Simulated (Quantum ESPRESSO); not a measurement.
**GdSe: the choice of Hubbard U**

Aim: see how far moments and order energies of GdSe move with the Hubbard U, and what each rung costs.

Main program and level: Quantum ESPRESSO 7.5; PBE; plane waves with SSSP 1.3 efficiency PBE potentials, no spin-orbit coupling (settings of the first rung).

### 1. Set-up

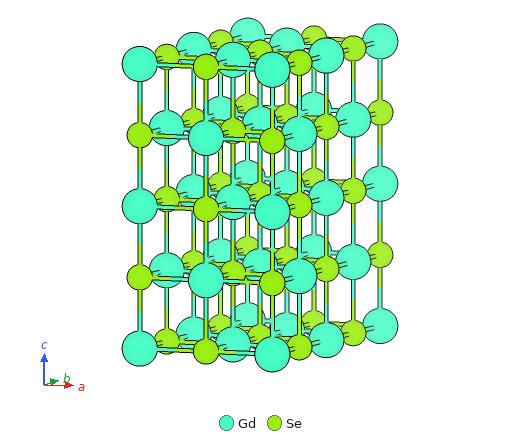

The cell as given, slightly off an axis (gadolinium teal, selenium green). 1×2×2 cells are drawn. This picture shows the conventional cell, with its axes. Some periodic images of atoms are drawn too.

The cell comes from the Crystallography Open Database.

### 2. Rung 1, start ferro +

pw.in reads:

```
&CONTROL
  calculation = 'scf'
  prefix = 'pwscf'
  outdir = './tmp'
  pseudo_dir = './pseudo'
  disk_io = 'nowf'
/
&SYSTEM
  ibrav = 0
  nat = 2
  ntyp = 2
  ecutwfc = 50
  ecutrho = 400
  nbnd = 22
  occupations = 'smearing'
  smearing = 'fd'
  degauss = 0.00367493
  nspin = 2
  starting_magnetization(1) = 0.3889
  starting_magnetization(2) = 0
/
&ELECTRONS
  conv_thr = 2d-07
  electron_maxstep = 150
  mixing_beta = 0.3
/
ATOMIC_SPECIES
Gd    157.2500 Gd.paw.z_18.atompaw.wentzcovitch.v1.2.upf
Se     78.9710 Se_pbe_v1.uspp.F.UPF
CELL_PARAMETERS angstrom
   0.0000000000    2.8855000000    2.8855000000
   2.8855000000    0.0000000000    2.8855000000
   2.8855000000    2.8855000000    0.0000000000
ATOMIC_POSITIONS crystal
Gd      0.0000000000    0.0000000000    0.0000000000
Se      0.5000000000    0.5000000000    0.5000000000
K_POINTS automatic
6 6 6 0 0 0
```

On the command line:

```console
$ OMP_NUM_THREADS=1 mpirun -n 2 pw.x -nk 2 -in pw.in > pw.out
```

Output:

```text
Program PWSCF v.7.5 starts

     file Gd.paw.z_18.atompaw.wentzcovitch.v1.2.upf: wavefunction(s)  6S 0P 5D 0D 4F 0F renormalized
     Message from routine setup:
     using ibrav=0 with symmetry is DISCOURAGED, use correct ibrav instead

     K-points division:     npool     =       2
     Subspace diagonalization in iterative solution of the eigenvalue problem:

     bravais-lattice index     =            0
     lattice parameter (alat)  =       7.7114  a.u.
     unit-cell volume          =     324.2574 (a.u.)^3
     number of atoms/cell      =            2
     number of atomic types    =            2
     number of electrons       =        24.00
     number of Kohn-Sham states=           22
     kinetic-energy cutoff     =      50.0000  Ry
     charge density cutoff     =     400.0000  Ry
     scf convergence threshold =      2.0E-07
     mixing beta               =       0.3000
     number of iterations used =            8  plain     mixing
     Exchange-correlation= SLA  PW   PBE  PBE
                           (   1   4   3   4   0   0   0)

     celldm(1)=   7.711430  celldm(2)=   0.000000  celldm(3)=   0.000000
     celldm(4)=   0.000000  celldm(5)=   0.000000  celldm(6)=   0.000000

     crystal axes: (cart. coord. in units of alat)
               a(1) = (   0.000000   0.707107   0.707107 )
               a(2) = (   0.707107   0.000000   0.707107 )
               a(3) = (   0.707107   0.707107   0.000000 )

     reciprocal axes: (cart. coord. in units 2 pi/alat)
               b(1) = ( -0.707107  0.707107  0.707107 )
               b(2) = (  0.707107 -0.707107  0.707107 )
               b(3) = (  0.707107  0.707107 -0.707107 )

     PseudoPot. # 1 for Gd read from file:
     Gd.paw.z_18.atompaw.wentzcovitch.v1.2.upf
     Pseudo is Projector augmented-wave + core cor, Zval = 18.0

     PseudoPot. # 2 for Se read from file:
     Se_pbe_v1.uspp.F.UPF
     Pseudo is Ultrasoft + core correction, Zval =  6.0

     atomic species   valence    mass     pseudopotential
     Gd               18.00   157.25000     Gd( 1.00)
     Se                6.00    78.97100     Se( 1.00)

     Starting magnetic structure
     atomic species   magnetization
     Gd              0.389
     Se              0.000

     48 Sym. Ops., with inversion, found

   Cartesian axes

     site n.     atom                  positions (alat units)
         1        Gd     tau(   1) = (   0.0000000   0.0000000   0.0000000  )
         2        Se     tau(   2) = (   0.7071068   0.7071068   0.7071068  )

     number of k points=    16  Fermi-Dirac smearing, width (Ry)=  0.0037
                       cart. coord. in units 2pi/alat
        k(    1) = (   0.0000000   0.0000000   0.0000000), wk =   0.0046296
        k(    2) = (   0.1178511   0.1178511  -0.1178511), wk =   0.0370370
        k(    3) = (   0.2357023   0.2357023  -0.2357023), wk =   0.0370370
        k(    4) = (  -0.3535534  -0.3535534   0.3535534), wk =   0.0185185
        k(    5) = (   0.2357023   0.0000000  -0.0000000), wk =   0.0277778
        [... 11 further k-points ...]

     Dense  grid:    43895 G-vectors     FFT dimensions: (  50,  50,  50)

     Smooth grid:    15473 G-vectors     FFT dimensions: (  36,  36,  36)

     Generating pointlists ...
     new r_m :   0.2917 (alat units)  2.2493 (a.u.) for type    1
     new r_m :   0.2917 (alat units)  2.2493 (a.u.) for type    2

     Initial potential from superposition of free atoms

     starting charge      23.9948, renormalised to      24.0000
     Starting wfcs are   36 randomized atomic wfcs
     Checking if some PAW data can be deallocated...

     Self-consistent Calculation

     iteration #  1     ecut=    50.00 Ry     beta= 0.30
     Davidson diagonalization with overlap
     ethr =  1.00E-02,  avg # of iterations =  6.2

     total energy              =    -727.55563065 Ry
     estimated scf accuracy    <       0.46261518 Ry

     total magnetization       =     6.08 Bohr mag/cell
     absolute magnetization    =     6.28 Bohr mag/cell

     iteration #  2     ecut=    50.00 Ry     beta= 0.30
     Davidson diagonalization with overlap
     ethr =  1.93E-03,  avg # of iterations =  2.6

     total energy              =    -727.75376333 Ry
     estimated scf accuracy    <       0.49041552 Ry

     total magnetization       =     7.19 Bohr mag/cell
     absolute magnetization    =     7.32 Bohr mag/cell

     [... further iterations left out ...]

     iteration # 14     ecut=    50.00 Ry     beta= 0.30
     Davidson diagonalization with overlap
     ethr =  6.07E-08,  avg # of iterations =  3.3

     total energy              =    -727.87262092 Ry
     estimated scf accuracy    <       0.00000020 Ry

     total magnetization       =     6.86 Bohr mag/cell
     absolute magnetization    =     6.92 Bohr mag/cell

     iteration # 15     ecut=    50.00 Ry     beta= 0.30
     Davidson diagonalization with overlap
     ethr =  8.36E-10,  avg # of iterations =  7.3

     Magnetic moment per site  (integrated on atomic sphere of radius R)
     atom   1 (R=0.292)  charge= 15.4236  magn=  6.8008
     atom   2 (R=0.292)  charge=  4.8860  magn= -0.0275

     End of self-consistent calculation

     [... lines left out ...]
     the Fermi energy is    13.1433 ev

!    total energy              =    -727.87262137 Ry
     estimated scf accuracy    <       0.00000016 Ry
     smearing contrib. (-TS)   =      -0.00120968 Ry
     internal energy E=F+TS    =    -727.87141169 Ry

     The total energy is F=E-TS. E is the sum of the following terms:
     one-electron contribution =    -104.36895457 Ry
     hartree contribution      =      68.45552710 Ry
     xc contribution           =     -53.50768965 Ry
     ewald contribution        =    -172.93234787 Ry
     one-center paw contrib.   =    -465.51794670 Ry

     total magnetization       =     6.86 Bohr mag/cell
     absolute magnetization    =     6.92 Bohr mag/cell

     convergence has been achieved in  15 iterations

=------------------------------------------------------------------------------=
   JOB DONE.
=------------------------------------------------------------------------------=
```

Elapsed: 44 s, on 2 MPI ranks of Arm Neoverse V2, shared host; peak memory 0.56 GiB; 87 s of CPU time.

Spin moment in the atom's sphere by atom:

```csv
atom,spin moment in the atom's sphere (μB)
Gd1,6.80
Se2,-0.03
```

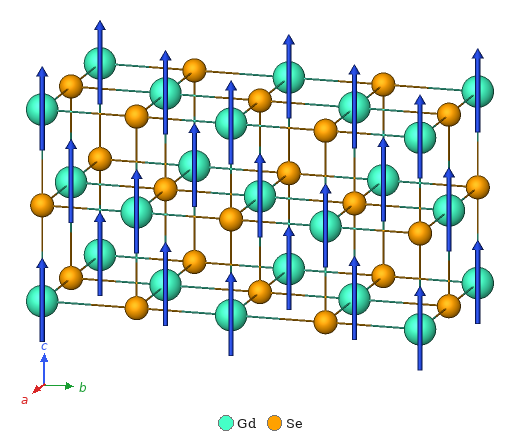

Spin moment in the atom's sphere as arrows, the longest 6.80 μB. Up and down stand for the sign. Arrows give size and sign along the axis of quantisation, drawn up and down the page. 1×2×1 conventional cells are drawn. Some periodic images of atoms are drawn too.

Read from the output:

| Quantity | Value |
| --- | --- |
| magnetization | 6.857 μB |
| final state | ferromagnetic |

### 3. Rung 1, start antiferro q=(0,0,1/2) +-

The wavevector q is in fractions of the reciprocal vectors of the crystal's primitive cell, as the cells of these inputs are built from it; moments change sign between cells as cos(2π q·R).

pw.in reads:

```
&CONTROL
  calculation = 'scf'
  prefix = 'pwscf'
  outdir = './tmp'
  pseudo_dir = './pseudo'
  disk_io = 'nowf'
/
&SYSTEM
  ibrav = 0
  nat = 4
  ntyp = 3
  ecutwfc = 50
  ecutrho = 400
  nbnd = 33
  occupations = 'smearing'
  smearing = 'fd'
  degauss = 0.00367493
  nspin = 2
  starting_magnetization(1) = 0.3889
  starting_magnetization(2) = -0.3889
  starting_magnetization(3) = 0
/
&ELECTRONS
  conv_thr = 4d-07
  electron_maxstep = 150
  mixing_beta = 0.3
/
ATOMIC_SPECIES
Gd1   157.2500 Gd.paw.z_18.atompaw.wentzcovitch.v1.2.upf
Gd2   157.2500 Gd.paw.z_18.atompaw.wentzcovitch.v1.2.upf
Se     78.9710 Se_pbe_v1.uspp.F.UPF
CELL_PARAMETERS angstrom
   0.0000000000    2.8855000000    2.8855000000
   2.8855000000    0.0000000000    2.8855000000
   5.7710000000    5.7710000000    0.0000000000
ATOMIC_POSITIONS crystal
Gd1     0.0000000000    0.0000000000    0.0000000000
Gd2     0.0000000000    0.0000000000    0.5000000000
Se      0.5000000000    0.5000000000    0.2500000000
Se      0.5000000000    0.5000000000    0.7500000000
K_POINTS automatic
6 6 3 0 0 0
```

Output:

```text
     [... lines left out ...]
Program PWSCF v.7.5 starts
     [... lines left out ...]
     number of atoms/cell      =            4
     [... lines left out ...]
     number of electrons       =        48.00
     number of Kohn-Sham states=           33
     kinetic-energy cutoff     =      50.0000  Ry
     charge density cutoff     =     400.0000  Ry
     scf convergence threshold =      4.0E-07
     [... lines left out ...]
     12 Sym. Ops., with inversion, found
     [... lines left out ...]
     number of k points=    16  Fermi-Dirac smearing, width (Ry)=  0.0037
     [... lines left out ...]
     iteration # 19     ecut=    50.00 Ry     beta= 0.30
     [... lines left out ...]
     Magnetic moment per site  (integrated on atomic sphere of radius R)
     atom   1 (R=0.292)  charge= 15.4260  magn=  6.8655
     atom   2 (R=0.292)  charge= 15.4264  magn= -6.8651
     atom   3 (R=0.292)  charge=  4.8851  magn=  0.0000
     atom   4 (R=0.292)  charge=  4.8851  magn=  0.0000
     [... lines left out ...]
     the Fermi energy is    13.1505 ev
!    total energy              =   -1455.75079531 Ry
     estimated scf accuracy    <       0.00000030 Ry
     smearing contrib. (-TS)   =      -0.00139303 Ry
     [... lines left out ...]
     total magnetization       =     0.00 Bohr mag/cell
     absolute magnetization    =    14.17 Bohr mag/cell
     convergence has been achieved in  19 iterations
```

Elapsed: 2.7 min, on 2 MPI ranks; peak memory 1.1 GiB.

Spin moment in the atom's sphere by atom:

```csv
atom,spin moment in the atom's sphere (μB)
Gd1,6.87
Gd2,-6.87
Se3,0.00
Se4,0.00
```

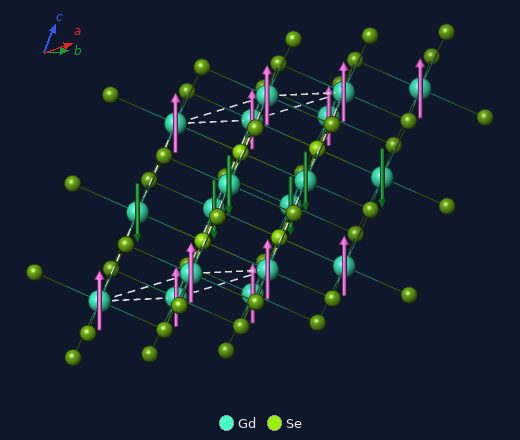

Spin moment in the atom's sphere as arrows, the longest 6.87 μB. Up and down stand for the sign. Arrows give size and sign along the axis of quantisation, drawn up and down the page. The two directions have two colours. 1×2×1 cells are drawn. Some periodic images of atoms are drawn too.

Numbers from this step:

```
magnetization : 0 μB
final state   : antiferromagnetic
```

### 4. Rung 2, start ferro +

pw.in reads:

```
&CONTROL
  calculation = 'scf'
  prefix = 'pwscf'
  outdir = './tmp'
  pseudo_dir = './pseudo'
  disk_io = 'nowf'
/
&SYSTEM
  ibrav = 0
  nat = 2
  ntyp = 2
  ecutwfc = 50
  ecutrho = 400
  nbnd = 22
  occupations = 'smearing'
  smearing = 'fd'
  degauss = 0.00367493
  nspin = 2
  starting_magnetization(1) = 0.3889
  starting_magnetization(2) = 0
/
&ELECTRONS
  conv_thr = 2d-07
  electron_maxstep = 150
  mixing_beta = 0.3
/
ATOMIC_SPECIES
Gd    157.2500 Gd.paw.z_18.atompaw.wentzcovitch.v1.2.upf
Se     78.9710 Se_pbe_v1.uspp.F.UPF
CELL_PARAMETERS angstrom
   0.0000000000    2.8855000000    2.8855000000
   2.8855000000    0.0000000000    2.8855000000
   2.8855000000    2.8855000000    0.0000000000
ATOMIC_POSITIONS crystal
Gd      0.0000000000    0.0000000000    0.0000000000
Se      0.5000000000    0.5000000000    0.5000000000
K_POINTS automatic
6 6 6 0 0 0
HUBBARD {atomic}
U Gd-4f 1.5000
```

Output:

```text
     [... lines left out ...]
Program PWSCF v.7.5 starts
     [... lines left out ...]
     number of atoms/cell      =            2
     [... lines left out ...]
     number of electrons       =        24.00
     number of Kohn-Sham states=           22
     kinetic-energy cutoff     =      50.0000  Ry
     charge density cutoff     =     400.0000  Ry
     scf convergence threshold =      2.0E-07
     [... lines left out ...]
     48 Sym. Ops., with inversion, found
     [... lines left out ...]
     number of k points=    16  Fermi-Dirac smearing, width (Ry)=  0.0037
     [... lines left out ...]
     iteration # 19     ecut=    50.00 Ry     beta= 0.30
     [... lines left out ...]
     Magnetic moment per site  (integrated on atomic sphere of radius R)
     atom   1 (R=0.292)  charge= 15.3975  magn=  6.9181
     atom   2 (R=0.292)  charge=  4.8868  magn= -0.0304
     [... lines left out ...]
     Tr[ns(  1)] (up, down, total) =   7.00857  0.16043  7.16900
     [... lines left out ...]
     the Fermi energy is    13.2827 ev
!    total energy              =    -727.86207726 Ry
     estimated scf accuracy    <       0.00000009 Ry
     smearing contrib. (-TS)   =      -0.00060174 Ry
     [... lines left out ...]
     total magnetization       =     7.00 Bohr mag/cell
     absolute magnetization    =     7.06 Bohr mag/cell
     convergence has been achieved in  19 iterations
```

Wall time 55 s (2 MPI ranks); peak memory 0.57 GiB.

Numbers from this step:

* magnetization: 6.998 μB
* final state: ferromagnetic
* largest moment: 6.918 μB

### 5. Rung 2, start antiferro q=(0,0,1/2) +-

pw.in reads:

```
&CONTROL
  calculation = 'scf'
  prefix = 'pwscf'
  outdir = './tmp'
  pseudo_dir = './pseudo'
  disk_io = 'nowf'
/
&SYSTEM
  ibrav = 0
  nat = 4
  ntyp = 3
  ecutwfc = 50
  ecutrho = 400
  nbnd = 33
  occupations = 'smearing'
  smearing = 'fd'
  degauss = 0.00367493
  nspin = 2
  starting_magnetization(1) = 0.3889
  starting_magnetization(2) = -0.3889
  starting_magnetization(3) = 0
/
&ELECTRONS
  conv_thr = 4d-07
  electron_maxstep = 150
  mixing_beta = 0.3
/
ATOMIC_SPECIES
Gd1   157.2500 Gd.paw.z_18.atompaw.wentzcovitch.v1.2.upf
Gd2   157.2500 Gd.paw.z_18.atompaw.wentzcovitch.v1.2.upf
Se     78.9710 Se_pbe_v1.uspp.F.UPF
CELL_PARAMETERS angstrom
   0.0000000000    2.8855000000    2.8855000000
   2.8855000000    0.0000000000    2.8855000000
   5.7710000000    5.7710000000    0.0000000000
ATOMIC_POSITIONS crystal
Gd1     0.0000000000    0.0000000000    0.0000000000
Gd2     0.0000000000    0.0000000000    0.5000000000
Se      0.5000000000    0.5000000000    0.2500000000
Se      0.5000000000    0.5000000000    0.7500000000
K_POINTS automatic
6 6 3 0 0 0
HUBBARD {atomic}
U Gd1-4f 1.5000
U Gd2-4f 1.5000
```

Output:

```text
     [... lines left out ...]
Program PWSCF v.7.5 starts
     [... lines left out ...]
     number of atoms/cell      =            4
     [... lines left out ...]
     number of electrons       =        48.00
     number of Kohn-Sham states=           33
     kinetic-energy cutoff     =      50.0000  Ry
     charge density cutoff     =     400.0000  Ry
     scf convergence threshold =      4.0E-07
     [... lines left out ...]
     12 Sym. Ops., with inversion, found
     [... lines left out ...]
     number of k points=    16  Fermi-Dirac smearing, width (Ry)=  0.0037
     [... lines left out ...]
     iteration # 28     ecut=    50.00 Ry     beta= 0.30
     [... lines left out ...]
     Magnetic moment per site  (integrated on atomic sphere of radius R)
     atom   1 (R=0.292)  charge= 15.4018  magn=  6.9805
     atom   2 (R=0.292)  charge= 15.4019  magn= -6.9804
     atom   3 (R=0.292)  charge=  4.8854  magn= -0.0000
     atom   4 (R=0.292)  charge=  4.8854  magn= -0.0000
     [... lines left out ...]
     Tr[ns(  1)] (up, down, total) =   7.00839  0.16233  7.17072
     [... lines left out ...]
     Tr[ns(  2)] (up, down, total) =   0.16239  7.00839  7.17078
     [... lines left out ...]
     the Fermi energy is    13.2430 ev
!    total energy              =   -1455.72958054 Ry
     estimated scf accuracy    <          5.4E-09 Ry
     smearing contrib. (-TS)   =      -0.00075678 Ry
     [... lines left out ...]
     total magnetization       =     0.00 Bohr mag/cell
     absolute magnetization    =    14.43 Bohr mag/cell
     convergence has been achieved in  28 iterations
```

The job ended after 4 min (2 MPI ranks; peak memory 1.1 GiB; 7.9 min of CPU time).

Read from the output:

```yaml
magnetization: 0 μB
final_state: antiferromagnetic
largest_moment: 6.980 μB
```

### 6. Rung 3, start ferro +

pw.in reads:

```
&CONTROL
  calculation = 'scf'
  prefix = 'pwscf'
  outdir = './tmp'
  pseudo_dir = './pseudo'
  disk_io = 'nowf'
/
&SYSTEM
  ibrav = 0
  nat = 2
  ntyp = 2
  ecutwfc = 50
  ecutrho = 400
  nbnd = 22
  occupations = 'smearing'
  smearing = 'fd'
  degauss = 0.00367493
  nspin = 2
  starting_magnetization(1) = 0.3889
  starting_magnetization(2) = 0
/
&ELECTRONS
  conv_thr = 2d-07
  electron_maxstep = 150
  mixing_beta = 0.3
/
ATOMIC_SPECIES
Gd    157.2500 Gd.paw.z_18.atompaw.wentzcovitch.v1.2.upf
Se     78.9710 Se_pbe_v1.uspp.F.UPF
CELL_PARAMETERS angstrom
   0.0000000000    2.8855000000    2.8855000000
   2.8855000000    0.0000000000    2.8855000000
   2.8855000000    2.8855000000    0.0000000000
ATOMIC_POSITIONS crystal
Gd      0.0000000000    0.0000000000    0.0000000000
Se      0.5000000000    0.5000000000    0.5000000000
K_POINTS automatic
6 6 6 0 0 0
HUBBARD {atomic}
U Gd-4f 3.0000
```

Output:

```text
     [... lines left out ...]
Program PWSCF v.7.5 starts
     [... lines left out ...]
     number of atoms/cell      =            2
     [... lines left out ...]
     number of electrons       =        24.00
     number of Kohn-Sham states=           22
     kinetic-energy cutoff     =      50.0000  Ry
     charge density cutoff     =     400.0000  Ry
     scf convergence threshold =      2.0E-07
     [... lines left out ...]
     48 Sym. Ops., with inversion, found
     [... lines left out ...]
     number of k points=    16  Fermi-Dirac smearing, width (Ry)=  0.0037
     [... lines left out ...]
     iteration # 10     ecut=    50.00 Ry     beta= 0.30
     [... lines left out ...]
     Magnetic moment per site  (integrated on atomic sphere of radius R)
     atom   1 (R=0.292)  charge= 15.3815  magn=  6.9925
     atom   2 (R=0.292)  charge=  4.8869  magn= -0.0394
     [... lines left out ...]
     Tr[ns(  1)] (up, down, total) =   7.00968  0.09486  7.10454
     [... lines left out ...]
     the Fermi energy is    13.3717 ev
!    total energy              =    -727.85584933 Ry
     estimated scf accuracy    <       0.00000018 Ry
     smearing contrib. (-TS)   =      -0.00035254 Ry
     [... lines left out ...]
     total magnetization       =     7.07 Bohr mag/cell
     absolute magnetization    =     7.16 Bohr mag/cell
     convergence has been achieved in  10 iterations
```

It took 31 s on 2 MPI ranks; peak memory 0.34 GiB.

Read from the output:

| Property | Result |
| --- | --- |
| magnetization | 7.073 μB |
| final state | ferromagnetic |
| largest moment | 6.993 μB |

[end of part 1 of 2]

[Logs and program files are shortened in this print: banners, set-up blocks, solver, clock and traceback lines can be left out without a mark of their own.]

[Logs are printed without paths, hosts, clocks, repeated set-up lines and the standing remarks that a program may print on its own settings, such as how far it seeks lower states.]

[Hosts, paths, dates, database ids (printed as entryN), source tags and the programs' standing remarks are cut or masked in the printed files.]

[Where a cell is said to come from a database of computed structures, the database is the Materials Project.]
